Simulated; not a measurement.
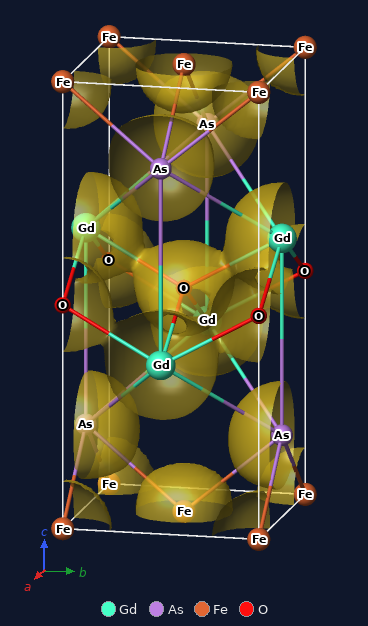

*GdFeAsO. Isosurface of the valence charge density (pseudo) at 0.4 e/Å³ (yellow), seen slightly off an axis. Sticks mark near contacts.*

Space group P4/nmm; a structure from a database of computed crystals, not necessarily the ambient phase; not relaxed (largest force 1.3 eV/Å); computed pressure about −7 GPa in this cell; the SCF solution may not be the lowest one; the program warned that another magnetic order may lie lower and a starting moment wasn't kept; spin-polarised.

Computed with Kohn-Sham DFT of a periodic cell, PBE, built-in PAW.

Input

```
crystal:
  lattice:
    - [3.996524, 0.0, 0.0]
    - [0.0, 3.996524, 0.0]
    - [0.0, 0.0, 9.110606]
  atoms:
    - { symbol: Gd, position: [0.0, 0.5, 0.377159], spin: 7.0 }
    - { symbol: Gd, position: [0.5, 0.0, 0.622841], spin: 7.0 }
    - { symbol: As, position: [0.5, 0.0, 0.182863] }
    - { symbol: As, position: [0.0, 0.5, 0.817137] }
    - { symbol: Fe, position: [0.5, 0.5, 0.0], spin: 3.0 }
    - { symbol: Fe, position: [0.0, 0.0, 0.0], spin: 3.0 }
    - { symbol: O, position: [0.5, 0.5, 0.5] }
    - { symbol: O, position: [0.0, 0.0, 0.5] }
hamiltonian:
  xc: pbe
  pseudopotentials: { kind: paw }
magnetization:
  spin_polarized: true
kpoints:
  mp_grid: { grid: [7, 7, 3] }
scf:
  occupations: { method: fermi_dirac, width: 0.05 }
output:
  forces: true
  stress: true
  eigenvalues: true
  write_density: true
  write_potential: true
  elf: true
  volumetric_format: npy
```

Launched as:

```sh
dft run input.yaml --threads 4 --pin off --max-ram 10240MiB --backend cpu --events-out ev --progress --plain --runs-dir out
```

Below, planes, directions and counts refer to the conventional cell (a = 4.00 Å, b = 4.00 Å, c = 9.11 Å, α = 90.00°, β = 90.00°, γ = 90.00°).

Q: What does this surface tell about the bonding?

A: At this value the density is joined into sheets; it holds about 85 % of the electrons treated as valence (semicore included). It bridges the shortest Gd–O (2.29 Å) contacts, where the density stays above the isovalue. It is pinched off along the shortest Fe–As (2.60 Å) and Gd–As (3.33 Å) contacts. On the grid the lowest density along these lines, outside the cores, is 0.47 e/Å³ (Gd–O, 2.29 Å), 0.33 e/Å³ (Fe–As, 2.60 Å) and 0.11 e/Å³ (Gd–As, 3.33 Å).

The PBE single point behind this (8 atoms in its input) took 14 s (wall time) on 4 threads of Intel Xeon Platinum 8559C (Emerald Rapids), with a peak memory of 0.98 GiB. The host was shared with other jobs. The program was a development build.
